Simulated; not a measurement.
## Electronic structure of SiC in real space

Input file:

```
crystal:
  lattice:
    - [3.05469572594, 0.0, 0.0]
    - [-1.52734786297, 2.6454440995, 0.0]
    - [0.0, 0.0, 5.0143361347]
  atoms:
    - { symbol: Si, position: [0.333333333333, 0.666666666667, 0.004598641419] }
    - { symbol: Si, position: [0.666666666667, 0.333333333333, 0.504598641419] }
    - { symbol: C, position: [0.333333333333, 0.666666666667, 0.380401358581] }
    - { symbol: C, position: [0.666666666667, 0.333333333333, 0.880401358581] }
kpoints:
  mp_grid: { grid: [8, 8, 4] }
scf:
  occupations: { method: fixed }
hamiltonian:
  xc: r2scan
  pseudopotentials: { kind: paw }
relax:
  f_tol: 0.002
  max_steps: 80
output:
  forces: true
  stress: true
  write_density: true
  write_potential: true
  elf: true
  volumetric_format: npy
```

Launched as:

```sh
dft run input.yaml --threads 1 --pin off --max-ram 3072MiB --backend cpu --events-out ev --progress --plain --runs-dir out
```

Below, planes, directions and counts refer to the conventional cell (a = 3.05 Å, b = 3.05 Å, c = 5.01 Å, α = 90.00°, β = 90.00°, γ = 120.00°).

The fields are those of the relaxed geometry.

Space group P6₃mc; computed pressure about 5 GPa in this cell.

Level of theory: DFT, r2SCAN, PAW with the program's default frozen-core files, scalar-relativistic; relaxation of atoms.

In a PAW calculation such maps are meaningful between the atoms, not at the nuclei.

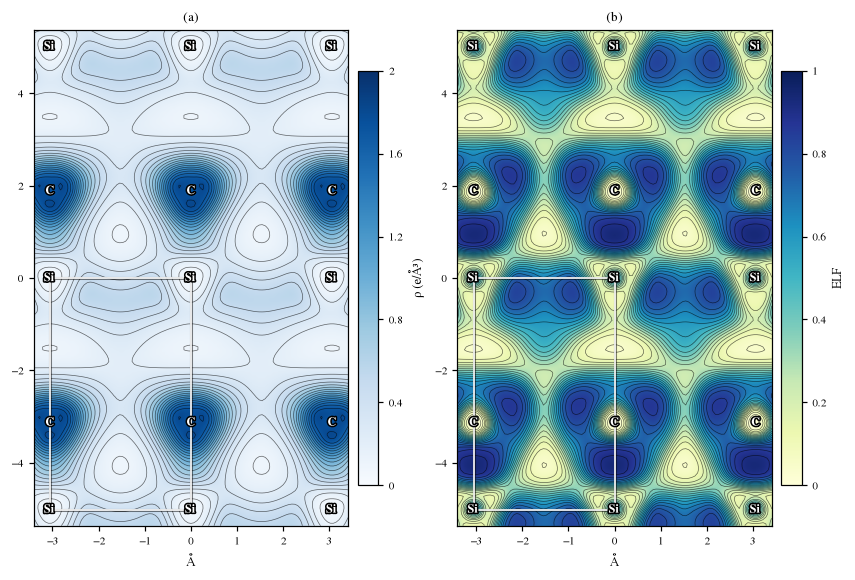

Figure 1. (a) valence charge density (pseudo); (b) ELF on the (010) plane of the conventional cell.

### Read the bonding off the picture.

- The section cuts through Si and C sites.
- Atoms just off the plane (Si, 0.9 Å away and C, 0.9 Å away) can leave unmarked features too.
- Si–C (1.88 Å): ρ is about 0.9 e/Å³ halfway; the ELF peaks at about 0.95 between the atoms; localised, covalent bonding.
- Between the atoms the lowest density in this plane is 0.09 e/Å³.

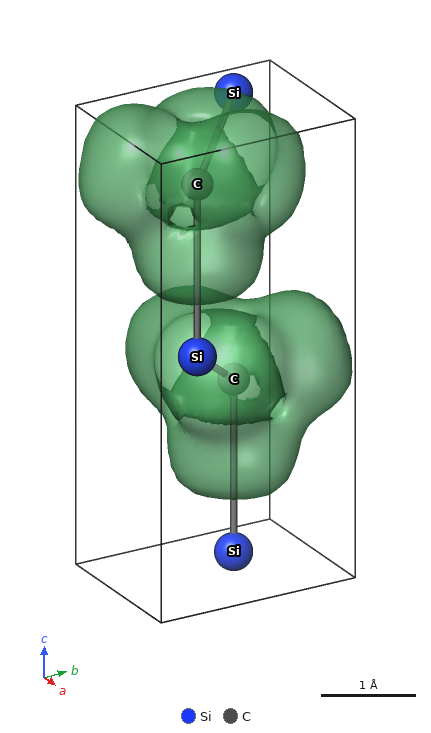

Figure 2. Isosurface of the electron localisation function at 0.7 (green), seen slightly off an axis. Only the valence region is drawn (cores and ρ < 0.01 e/Å³ removed). Sticks mark near contacts.

### Where are the electrons localised?

The ELF exceeds this value in two regions on C in which the atom's valence shell and bonds are merged, counted in one cell of 4 atoms. Any copies at cell faces, edges or corners count once. Profiles from the grid: Si–C (1.87 Å): the ELF peaks at about 0.95 between the atoms; a shared electron pair.

### Does the calculation give a band gap?

It is gapped, with a Kohn–Sham gap of 2.9 eV on the k-point mesh (the band edges may lie off the mesh, which would make the gap smaller).

The r2SCAN relaxation behind this (4 atoms in its input) took 9.2 s (wall time) on one thread of Arm Neoverse V2, with a peak memory of 0.41 GiB. The host was shared with other jobs. The program was a development build.
